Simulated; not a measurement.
**Charge state −3 of V_Zr in ZrO2 (P2_1/c)**

Wanted: the geometry of V_Zr at charge −3 in ZrO2 (P2_1/c), and the states that it brings. We take a cell of 24 host atoms with 1 Zr taken out.

Main program and level: unnamed code; plane-wave PAW DFT, r2SCAN; relaxation and single points of a defect supercell at fixed charge in a uniform background.

## 1. The structure

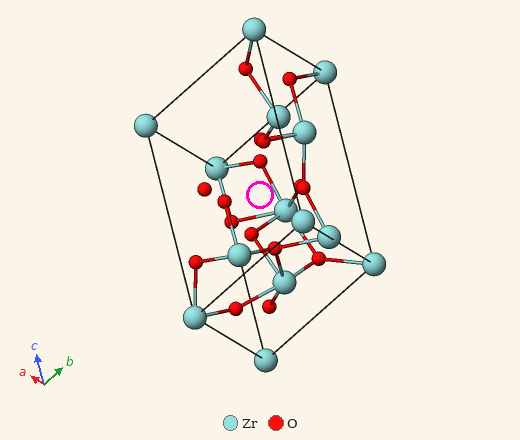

The cell as given, from a free direction (zirconium light teal, oxygen red). A ring marks the centre wherever it is empty. Bonds to atoms that aren't drawn are left out. Some periodic images of atoms are drawn too.

The cell holds 23 atoms: 7 Zr and 16 O. Its edges and angles: a = 7.465 Å, b = 6.781 Å, c = 7.339 Å, α = 63.7°, β = 65.4°, γ = 61.8°. It derives from ZrO2 (space group P2_1/c). Nearest the centre at fractional (0.512, 0.278, 0.446): O20 at 2.05 Å, O8 at 2.07 Å, O17 at 2.15 Å, O23 at 2.16 Å, O19 at 2.17 Å, O14 at 2.26 Å, O13 at 2.27 Å, Zr6 at 3.35 Å. The cell carries charge −3.

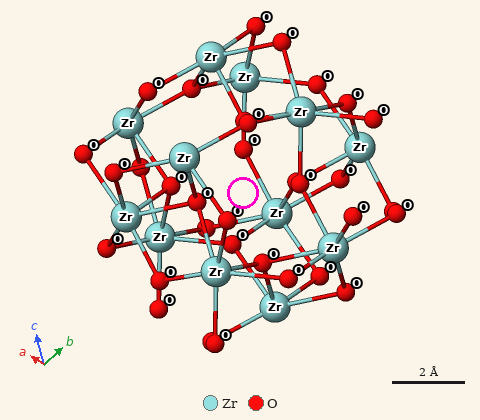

The atoms within 5 Å of the centre. A ring marks the centre wherever it is empty.

The host's dielectric constants go in as inputs: principal values (4.99, 5.46, 5.48) for the electrons alone, principal values (17.55, 22.75, 24.92) with the ions, computed on the host (DFPT, PBEsol, on the r2SCAN cell), and a cell off the functional's own equilibrium shifts the ionic part.

The cell's shortest repeat is 6.8 Å.

The total moment is held at 1 μB.

## 2. Geometry, r2SCAN

Each atom starts 0.05 Å or so off its site in a random direction. Forces are taken at one point at (¼, ¼, ¼). The cell holds 3 electrons more than the neutral one, with a uniform background that keeps it neutral on the whole. The electron count is odd, so at least one spin is unpaired; this run locks the moment at 1 μB.

The input, qm3_M1.relax/input.yaml:

```yaml
crystal:
  lattice:
    - [-0.87177064, 5.22701853, 5.25741753]
    - [4.28047292, 0.0, 5.2591817]
    - [5.15224356, 5.22701853, 0.00176417]
  atoms:
    - { symbol: Zr, position: [0.01213609, 0.77810413, 0.94575217] }
    - { symbol: Zr, position: [0.51213609, 0.27810413, 0.44575217] }
    - { symbol: Zr, position: [0.05424783, 0.23599239, 0.48786391] }
    - { symbol: Zr, position: [0.55424783, 0.73599239, 0.98786391] }
    - { symbol: Zr, position: [0.44575217, 0.26400761, 0.01213609] }
    - { symbol: Zr, position: [0.94575217, 0.76400761, 0.51213609] }
    - { symbol: Zr, position: [0.48786391, 0.72189587, 0.55424783] }
    - { symbol: Zr, position: [0.98786391, 0.22189587, 0.05424783] }
    - { symbol: O, position: [0.47056554, 0.37345925, 0.69574554] }
    - { symbol: O, position: [0.97056554, 0.87345925, 0.19574554] }
    - { symbol: O, position: [0.30425446, 0.03977033, 0.02943446] }
    - { symbol: O, position: [0.80425446, 0.53977033, 0.52943446] }
    - { symbol: O, position: [0.36453415, 0.65755895, 0.89283789] }
    - { symbol: O, position: [0.86453415, 0.15755895, 0.39283789] }
    - { symbol: O, position: [0.39283789, 0.08506901, 0.36453415] }
    - { symbol: O, position: [0.89283789, 0.58506901, 0.86453415] }
    - { symbol: O, position: [0.10716211, 0.41493099, 0.13546585] }
    - { symbol: O, position: [0.60716211, 0.91493099, 0.63546585] }
    - { symbol: O, position: [0.13546585, 0.84244105, 0.60716211] }
    - { symbol: O, position: [0.63546585, 0.34244105, 0.10716211] }
    - { symbol: O, position: [0.19574554, 0.46022967, 0.47056554] }
    - { symbol: O, position: [0.69574554, 0.96022967, 0.97056554] }
    - { symbol: O, position: [0.02943446, 0.12654075, 0.80425446] }
    - { symbol: O, position: [0.52943446, 0.62654075, 0.30425446] }
  supercell: [1, 1, 1]
  defects: [{ vacancy: 1 }]
total_charge: -3
basis:
  ecutwfc: 500
  xc_grid: 2
hamiltonian:
  xc: r2scan
  pseudopotentials: { kind: paw, paw: { folder: soft_1 } }
kpoints:
  mp_grid: { grid: [1, 1, 1], shift: [0.25, 0.25, 0.25] }
magnetization:
  spin_polarized: true
  initial_magnetization: 1
  spin_locking: { lock_magnetization: hard }
scf:
  occupations: { method: fixed }
  max_iter: 60
output:
  forces: true
  charged_corrections:
    epsilon: [[5.41, 0.0, 0.17], [0.0, 5.46, 0.0], [0.17, 0.0, 5.06]]
    static_epsilon: [[24.57, 0.0, 1.56], [0.0, 22.75, 0.0], [1.56, 0.0, 17.9]]
relax:
  f_tol: 0.02
  max_steps: 80
  random_displacement: { amplitude: 0.05, seed: 8802 }
checkpoint:
  write: "../qm3_M1.relax.run"
  compress: false
  write_wavefunctions: true
  write_every: 100000
```

Launch:

```sh
$ dft run input.yaml --threads 4 --pin off --max-ram 7536MiB --backend cpu --events-out ev --progress --plain --runs-dir out
```

Numbers of over 12 decimals in the logs are rounded to 6 here.

Output:

```text
[... repeated set-up lines and file paths are left out, and long positions are rounded to six places ...]
Warning: This run holds its total moment fixed (magnetization.spin_locking.lock_magnetization: hard) and mixes its density by anderson or broyden (scf.mixing.algorithm, typed or taken by auto). [...]
Engine: dft, aarch64-unknown-linux-gnu
Pseudopotentials: kind: paw
Pseudopotential: Zr, paw, valence charge 12, recommended cutoff 500 eV (meta_gga), soft_1/Zr.paw
Pseudopotential: O, paw, valence charge 6, recommended cutoff 500 eV (meta_gga), soft_1/O.paw
Functional definition: r2SCAN
  parameter k0 = 0.174
  parameter k1 = 0.065
  parameter a1 = 4.9479
  exchange = r2scan_x(k0 = k0, k1 = k1, a1 = a1)
  correlation = r2scan_c
Crystal: 23 atoms, lattice volume = 283.190 Å³
Basis set: ecut = 500 eV, 7211 PW (Γ), exchange–correlation on 120×100×108 points (8 copies of the dense FFT grid, shifted against one another)
Bands: 115, of which v1, the nominal top of the filled ones, is band 92 counted from 1 (91 counted from 0)
Symmetry: 1 space group operations
k-points: 1
Non-local potential: Zr, projectors of the file, l = 0: 3, l = 1: 2, l = 2: 2, l = 3: 1
Non-local potential: O, projectors of the file, l = 0: 2, l = 1: 2, l = 2: 1
PAW form: soft (Blöchl's): semilocal exchange-correlation on the pseudo side does not see the compensation charge
PAW frozen core: Zr, regenerated for the run's functional (the file was generated under x = pbe(κ = 0.804, μ = 0.219515), c = pbe(β = 0.066725))
PAW frozen core: O, regenerated for the run's functional (the file was generated under x = pbe(κ = 0.804, μ = 0.219515), c = pbe(β = 0.066725))
PAW one-centre angular grid: Zr, 590 points (default); XC on 160 Gauss nodes
PAW one-centre angular grid: O, 302 points (default); XC on 160 Gauss nodes
Initial density: superposition of atomic densities (chi_scale 0.1, normalization cell, long waves kept (reshape's long-wave potential 0.17 eV rms))
Starting moments: Σ|m| = 1 μB on 23 of 23 sites
Initial wavefunctions: pseudopotential atomic-orbital guess
Functional: x = r2scan, c = r2scan; τ floored in thin density (d = 2e-4 eV/Å³)
SCF iter   1: F=—  HF=-38462.244821 eV  |F-HF|=—  |Δ(HF+E_count)|=         —  Δρ=3.07e-2 (↑2.50e-2 ↓3.07e-2)  dr2=6.23e0  dr2_τ=3.82e-1  dr2_m=1.95e-1  M=1.000 μB ∫|m|=1.057 μB  β_m=1.20  ethr=3.10e-3  ⟨swp⟩=6.0  Hψ=838  notcnv=0  defer=42
preconditioner: auto → Resta (q_TF=auto, 2.537 Å⁻¹)  ε∞=3.9  [insulator: Δε(μ)=0.204 eV  Ē_g=16.927 eV  n_scr=70 (ndim 8)  ℏωp=28.7 eV  f_vac=0.006  ε∞_Penn≈3.9]
spin=Collinear: Resta preconditioning applied to the charge; magnetization (m = ρ↑ − ρ↓) channel mixes plain (no charge-response kernel on spin).
SCF iter   2: F=—  HF=-38463.796449 eV  |F-HF|=—  |Δ(HF+E_count)|=    1.55e0  Δρ=1.95e-2 (↑1.93e-2 ↓1.95e-2)  dr2=3.13e0  dr2_τ=4.58e-2  dr2_m=2.39e-3  M=1.000 μB ∫|m|=1.182 μB  β_m=1.20  ethr=3.10e-3  ⟨swp⟩=2.0  Hψ=251  notcnv=0  defer=42  κ⁻¹=1.0e0(r=1)
SCF iter   3: F=—  HF=-38464.611980 eV  |F-HF|=—  |Δ(HF+E_count)|=   8.16e-1  Δρ=1.21e-2 (↑1.19e-2 ↓1.21e-2)  dr2=1.08e0  dr2_τ=2.27e-2  dr2_m=6.51e-3  M=1.000 μB ∫|m|=1.219 μB  β_m=1.20  ethr=1.71e-3  ⟨swp⟩=2.0  Hψ=208  notcnv=0  defer=42  κ⁻¹=2.2e-1(r=2)
SCF iter   4: F=—  HF=-38464.932258 eV  |F-HF|=—  |Δ(HF+E_count)|=   3.20e-1  Δρ=5.22e-3 (↑5.22e-3 ↓5.14e-3)  dr2=2.28e-1  dr2_τ=4.14e-3  dr2_m=1.21e-3  M=1.000 μB ∫|m|=1.239 μB  β_m=1.20  ethr=5.90e-4  ⟨swp⟩=2.5  Hψ=319  notcnv=0  defer=43  κ⁻¹=6.5e-2(r=3)
SCF iter   5: F=—  HF=-38464.961513 eV  |F-HF|=—  |Δ(HF+E_count)|=   2.93e-2  Δρ=3.46e-3 (↑1.84e-3 ↓3.46e-3)  dr2=5.95e-2  dr2_τ=1.42e-3  dr2_m=6.46e-3  M=1.000 μB ∫|m|=1.254 μB  β_m=1.20  ethr=1.25e-4  ⟨swp⟩=2.5  Hψ=342  notcnv=0  defer=43  κ⁻¹=1.5e-2(r=4)
SCF iter   6: F=—  HF=-38464.963188 eV  |F-HF|=—  |Δ(HF+E_count)|=   1.67e-3  Δρ=1.62e-3 (↑1.38e-3 ↓1.62e-3)  dr2=2.27e-2  dr2_τ=3.50e-4  dr2_m=3.02e-4  M=1.000 μB ∫|m|=1.253 μB  β_m=1.20  ethr=3.25e-5  ⟨swp⟩=2.0  Hψ=260  notcnv=0  defer=43  κ⁻¹=4.3e-3(r=5)
SCF iter   7: F=—  HF=-38464.967848 eV  |F-HF|=—  |Δ(HF+E_count)|=   4.66e-3  Δρ=1.39e-3 (↑8.31e-4 ↓1.39e-3)  dr2=8.38e-3  dr2_τ=2.11e-4  dr2_m=9.12e-4  M=1.000 μB ∫|m|=1.250 μB  β_m=1.20  ethr=1.24e-5  ⟨swp⟩=2.5  Hψ=333  notcnv=0  defer=43  κ⁻¹=1.1e-3(r=6)
SCF iter   8: F=—  HF=-38464.970094 eV  |F-HF|=—  |Δ(HF+E_count)|=   2.25e-3  Δρ=9.32e-4 (↑5.94e-4 ↓9.32e-4)  dr2=4.31e-3  dr2_τ=9.32e-5  dr2_m=3.11e-4  M=1.000 μB ∫|m|=1.250 μB  β_m=1.20  ethr=4.58e-6  ⟨swp⟩=2.0  Hψ=247  notcnv=0  defer=43  κ⁻¹=5.2e-4(r=7)
SCF iter   9: F=—  HF=-38464.971693 eV  |F-HF|=—  |Δ(HF+E_count)|=   1.60e-3  Δρ=6.18e-4 (↑3.13e-4 ↓6.18e-4)  dr2=1.55e-3  dr2_τ=3.92e-5  dr2_m=2.14e-4  M=1.000 μB ∫|m|=1.250 μB  β_m=1.20  ethr=2.36e-6  ⟨swp⟩=2.0  Hψ=290  notcnv=0  defer=43  κ⁻¹=8.8e-5(r=8)
SCF iter  10: F=—  HF=-38464.971971 eV  |F-HF|=—  |Δ(HF+E_count)|=   2.78e-4  Δρ=2.26e-4 (↑1.70e-4 ↓2.26e-4)  dr2=2.72e-4  dr2_τ=6.84e-6  dr2_m=1.83e-5  M=1.000 μB ∫|m|=1.249 μB  β_m=1.20  ethr=8.47e-7  ⟨swp⟩=2.0  Hψ=299  notcnv=0  defer=43  κ⁻¹=1.1e-4(r=8)
SCF iter  11: F=—  HF=-38464.972045 eV  |F-HF|=—  |Δ(HF+E_count)|=   7.38e-5  Δρ=1.41e-4 (↑9.42e-5 ↓1.41e-4)  dr2=1.03e-4  dr2_τ=2.25e-6  dr2_m=7.87e-6  M=1.000 μB ∫|m|=1.249 μB  β_m=1.20  ethr=1.49e-7  ⟨swp⟩=2.0  Hψ=270  notcnv=0  defer=43  κ⁻¹=7.0e-5(r=8)
SCF iter  12: F=—  HF=-38464.972066 eV  |F-HF|=—  |Δ(HF+E_count)|=   2.05e-5  Δρ=5.41e-5 (↑5.12e-5 ↓5.41e-5)  dr2=1.94e-5  dr2_τ=4.64e-7  dr2_m=2.24e-7  M=1.000 μB ∫|m|=1.249 μB  β_m=1.20  ethr=5.61e-8  ⟨swp⟩=2.0  Hψ=272  notcnv=0  defer=43  κ⁻¹=5.5e-5(r=8)
SCF iter  13: F=—  HF=-38464.972079 eV  |F-HF|=—  |Δ(HF+E_count)|=   1.36e-5  Δρ=3.21e-5 (↑2.16e-5 ↓3.21e-5)  dr2=4.39e-6  dr2_τ=1.50e-7  dr2_m=4.20e-7  M=1.000 μB ∫|m|=1.249 μB  β_m=1.20  ethr=5.46e-9  ⟨swp⟩=4.0  Hψ=664  notcnv=0  κ⁻¹=7.5e-5(r=8)
SCF iter  14: F=-38464.972082 eV  HF=-38464.972081 eV  |F-HF|=1.57e-6  |Δ(HF+E_count)|=   1.47e-6  Δρ=1.86e-5 (↑1.66e-5 ↓1.86e-5)  dr2=1.93e-6  dr2_τ=5.38e-8  dr2_m=3.08e-8  M=1.000 μB ∫|m|=1.249 μB  ethr=2.40e-9  ⟨swp⟩=3.0  Hψ=524  notcnv=0
SCF 1 converged in 14 iterations: F = -38464.972082 eV  dr2 = 1.93e-6
  greatest PAW one-centre occupation: 1.005 electrons in one spin orbital (limit 2), on the Zr atom at site 1 (counted from 0), in its partial waves of l = 0
relax step   1: F+E_penalty+E_count = -38464.97208235 eV  Δ(F+E_penalty+E_count) = +0.000e0 eV  max|allowed force component| = 2.523e0 eV/Å  Δτ_max = 0.0000 Å  (14 SCF iters, dr2 threshold 1.00e-5 eV, accepted)
[... the SCF cycles and remarks between the steps are left out from here to the last step ...]
[...]
SCF iter   7: F=—  HF=-38467.626625 eV  |F-HF|=—  |Δ(HF+E_count)|=   5.39e-7  Δρ=8.42e-6 (↑6.34e-6 ↓8.42e-6)  dr2=3.09e-7  dr2_τ=9.16e-9  dr2_m=2.22e-8  M=1.000 μB ∫|m|=1.202 μB  β_m=1.20  ethr=9.03e-10  ⟨swp⟩=2.0  Hψ=307  notcnv=0  defer=38  κ⁻¹=1.8e-5(r=6)
SCF iter   8: F=—  HF=-38467.626625 eV  |F-HF|=—  |Δ(HF+E_count)|=   8.72e-8  Δρ=4.65e-6 (↑4.12e-6 ↓4.65e-6)  dr2=1.19e-7  dr2_τ=2.47e-9  dr2_m=8.47e-10  M=1.000 μB ∫|m|=1.202 μB  β_m=1.20  ethr=5.46e-11  ⟨swp⟩=4.0  Hψ=680  notcnv=0  κ⁻¹=7.8e-6(r=7)
SCF iter   9: F=-38467.626625 eV  HF=-38467.626625 eV  |F-HF|=9.15e-9  |Δ(HF+E_count)|=   5.86e-8  Δρ=2.31e-6 (↑1.89e-6 ↓2.31e-6)  dr2=3.08e-8  dr2_τ=5.98e-10  dr2_m=1.04e-9  M=1.000 μB ∫|m|=1.202 μB  ethr=5.46e-11  ⟨swp⟩=3.5  Hψ=615  notcnv=0
SCF 23 converged in 9 iterations: F = -38467.626625 eV  dr2 = 3.08e-8
relax step  23: F+E_penalty+E_count = -38467.62662510 eV  Δ(F+E_penalty+E_count) = -1.677e-4 eV  max|allowed force component| = 1.073e-2 eV/Å  Δτ_max = 0.0055 Å  (9 SCF iters, accepted)
NSCF: frozen V_eff on 1 k-points
the band table was solved once a step of the walk had ended and its energy, with any forces and stress, was formed, with the checks that follow a solve (1243 applications of the Hamiltonian). They found nothing against the state; [...]
iter 1 solved again at ethr=1.69e-11 eV; its pass at ethr=3.10e-3 eV (dr2=3.09e-8 eV) is discarded
SCF iter   1: F=—  HF=-38467.626625 eV  |F-HF|=—  |Δ(HF+E_count)|=         —  Δρ=2.31e-6 (↑1.89e-6 ↓2.31e-6)  dr2=3.08e-8  dr2_τ=5.99e-10  dr2_m=1.04e-9  M=1.000 μB ∫|m|=1.202 μB  β_m=1.20  ethr=1.69e-11  ⟨swp⟩=1.0  Hψ=642  notcnv=0
SCF iter   2: F=-38467.626625 eV  HF=-38467.626625 eV  |F-HF|=7.25e-9  |Δ(HF+E_count)|=   6.28e-9  Δρ=1.55e-6 (↑1.41e-6 ↓1.55e-6)  dr2=1.75e-8  dr2_τ=2.02e-10  dr2_m=5.37e-11  M=1.000 μB ∫|m|=1.202 μB  ethr=1.68e-11  ⟨swp⟩=3.0  Hψ=523  notcnv=0
SCF 24 converged in 2 iterations: F = -38467.626625 eV  dr2 = 1.75e-8
NSCF: frozen V_eff on 1 k-points
the band table was solved once a step of the walk had ended and its energy, with any forces and stress, was formed, with the checks that follow a solve (887 applications of the Hamiltonian). They found nothing against the state; [...]
SCF converged after 2 iterations
Stability not checked: this state was not tested for a lower state beside it, because the mixer in use, unlike msr1, does not test its closes by its own steps (another_mixer; see scf.mixing.algorithm and scf.lower_state_search)
Magnetization: 1.0000 μB (92.0000 up, 91.0000 down)
Absolute magnetization: 1.2033 μB (∫|ρ↑−ρ↓|, with the PAW one-centre terms)
Spin contamination: 0.0081 ħ² per cell (⟨S²⟩ above its minimum at these occupations)
Per-site moments (μB) at R_I (Å): [(-0.000426247, 0.842614), (-0.00101907, 0.843726), (-0.00827396, 0.844440), [... 20 left out ...]
Free energy (F): -38467.626625 eV
Harris-Foulkes:  -38467.626625 eV  (|F-HF|=7.25e-9)
Internal energy: -38467.626625 eV  (E = F + TS)
E sigma→0 (E₀):  -38467.626625 eV
Fermi energy:    8.575036 (↑ 8.528465, ↓ 8.575036) eV
--- Per-component energies (eV) ---
  E_band       = -1017.674685
  E_kinetic    = 4994.890186
  E_local      = -10821.037688  (includes V_loc(G=0)·N_el)
  E_nonlocal   = 1339.987724
  E_hartree    = 3890.403693
  E_xc         = -2222.631466
  E_vxc        = -3113.988743  (∫ρ·V_xc dr)
  E_paw        = -23505.657581  (= ΣΔE_a)
  E_vpaw       = -1390.174579  (= ΣTr[D̂ρ^β])
  E_aug_tail   = 0.004304  (compensation charges beyond the density's cutoff)
  E_vtau       = 191.835867  (kinetic-family band-sum trace: ∫τ·v_τ [+ j·A + Jᵃ·Aᵃ] dr)
  E_ewald      = -12141.921546
  E_core_change = -1.664251  (= ΣΔE_core)
  E_smearing   = -0.000000  (= −TS)
  E_closure    = 0.000000  (closes the sum)
  E_deformation_potential = -54.933193  (in the stress; not in F)
  Σ components = -38467.626625   (vs F -38467.626625, Δ=0.00e0)
--- Forces (eV/Å), atoms counted from 1 ---
  atom   1  Zr     0.00571681    -0.00132000     0.00145051
  atom   2  Zr    -0.00234976     0.00733197     0.00247682
  atom   3  Zr     0.00149870    -0.00159258     0.00397815
  atom   4  Zr     0.00365034     0.00648031    -0.00012218
  atom   5  Zr    -0.00371764    -0.00505368    -0.00369020
  atom   6  Zr    -0.00635849     0.00594519    -0.00533656
  atom   7  Zr    -0.00860986     0.00193980     0.00305555
  atom   8  O     -0.00286544    -0.01072491     0.00267818
  atom   9  O      0.00204705     0.00384816    -0.00127107
  atom  10  O     -0.00010498    -0.00385116    -0.00556397
  atom  11  O      0.00313670    -0.00342781     0.00190933
  atom  12  O      0.00269413    -0.00427892     0.00008470
  atom  13  O      0.00203927     0.00005893    -0.00134905
  atom  14  O     -0.00103934    -0.00078878     0.00442058
  atom  15  O      0.00372176    -0.00168087     0.00124820
  atom  16  O      0.00162650    -0.00387963    -0.00095878
  atom  17  O      0.00335815     0.00482448     0.00383945
  atom  18  O      0.00413023    -0.00154925    -0.00518837
  atom  19  O      0.00320931     0.00046220     0.00015950
  atom  20  O     -0.00260376     0.00311807    -0.00104834
  atom  21  O     -0.00846080     0.00680221    -0.00242865
  atom  22  O     -0.00318211    -0.00041137     0.00102040
  atom  23  O      0.00104866    -0.00227583    -0.00005312
  max |Σ_I F_I| component: 1.41e-3 eV/Å
--- Charged-cell corrections in eV (Makov–Payne, q = -3.000 e, ε = [[24.570, 0.000, 1.560], [0.000, 22.750, 0.000], [1.560, 0.000, 17.900]]) ---
  F (periodic)     = -38467.626625  (uncorrected; the corrections below are reported, never added to it)
  E_corr1          = +1.318920  (monopole, q²α_M/2ε̄L, of the cell on which ε is isotropic)
  F Makov-Payne    = -38466.307705  (F + E_corr1; no measured alignment; for a localised charge, not one spread in a band: unchecked)
  no potential alignment in this run, which stands beside a crystal: run the host's input off dft write-host-input, and read the two finished runs by dft place-levels (neither reads a slab, a wire or a sheet, whose cell leaves a vacuum)
--- Band table (eV) ---
  k-point 0 ↑: bands = ["-40.6831", "-40.6459", "-40.5350", "-40.5185", [... 107 left out ...] "15.9091", "16.0000", "16.1365", "16.2894"]
  k-point 0 ↓: bands = ["-40.6839", "-40.6470", "-40.5457", "-40.5199", [... 107 left out ...] "15.9194", "16.0223", "16.1470", "16.3188"]
--- Relaxed structure (23 steps of the walk, 18 accepted, 0 SCFs on fresh bases) ---
  F+E_penalty+E_count = -38467.62662510 eV   max|allowed force component| = 1.073e-2 eV/Å
  atoms:
    - { symbol: Zr, position: [0.006866, 0.777570, 0.949760] }
    - { symbol: Zr, position: [0.070151, 0.228900, 0.490954] }
    - { symbol: Zr, position: [0.554309, 0.745525, 0.970278] }
    - { symbol: Zr, position: [0.444757, 0.272860, 0.022354] }
    - { symbol: Zr, position: [0.947200, 0.760758, 0.510423] }
    - { symbol: Zr, position: [0.489017, 0.707044, 0.570161] }
    - { symbol: Zr, position: [0.980313, 0.225855, 0.063118] }
    - { symbol: O, position: [0.445407, 0.392925, 0.722689] }
    - { symbol: O, position: [0.930699, 0.886063, 0.200102] }
    - { symbol: O, position: [0.297444, 0.028709, 0.038949] }
    - { symbol: O, position: [0.803008, 0.510632, 0.542963] }
    - { symbol: O, position: [0.342746, 0.673785, 0.912643] }
    - { symbol: O, position: [0.909443, 0.132151, 0.385374] }
    - { symbol: O, position: [0.391611, 0.048017, 0.348442] }
    - { symbol: O, position: [0.901826, 0.584011, 0.865597] }
    - { symbol: O, position: [0.105015, 0.420399, 0.135788] }
    - { symbol: O, position: [0.615757, 0.875362, 0.646623] }
    - { symbol: O, position: [0.135914, 0.832277, 0.622110] }
    - { symbol: O, position: [0.645431, 0.364099, 0.076699] }
    - { symbol: O, position: [0.181748, 0.480653, 0.444479] }
    - { symbol: O, position: [0.697649, 0.980709, 0.942208] }
    - { symbol: O, position: [0.045849, 0.120474, 0.807741] }
    - { symbol: O, position: [0.562422, 0.658245, 0.281886] }
```

The job ended after 4.4 min (4 threads of Arm Neoverse N1, shared host; peak memory 0.88 GiB).

[end of part 1 of 2]

[Logs are printed without paths, hosts, clocks, repeated set-up lines and the standing remarks that a program may print on its own settings, such as how far it seeks lower states.]

[Hosts, paths, dates, database ids (printed as entryN), source tags and the programs' standing remarks are cut or masked in the printed files.]

[A defect's name tells the site on which it was built; relaxed atoms can leave that site.]

[For some hosts the program warned that the k-mesh of the response run may be too coarse for force constants and the static dielectric constant; such warnings are not shown here.]
